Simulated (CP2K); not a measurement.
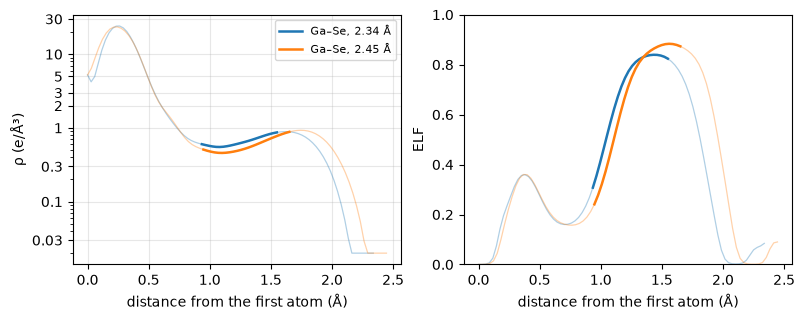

*GaSe2 (slab). Valence pseudo-density and electron localisation function along straight lines between neighbouring atoms. Thin, pale parts lie inside the atomic spheres.*

Not relaxed (largest force 0.7 eV/Å).

Computed with Kohn-Sham DFT of a periodic cell, PBE, GTH-PBE with UZH-TZVP basis (CP2K 2026.2).

The density is the valence pseudo-density of a pseudopotential calculation; it isn't the true density close to the nuclei.

**What can be read from the curves?**

Ga–Se (2.34 Å): ρ at the midpoint is about 0.58 e/Å³; the ELF is about 0.70 at the midpoint.
Ga–Se (2.45 Å): ρ is about 0.49 e/Å³ halfway; the ELF is about 0.70 at the midpoint.

The CP2K run behind this took 34 s (wall time) on 2 MPI ranks of Arm Neoverse V1. The host was shared with other jobs, which can slow a run.
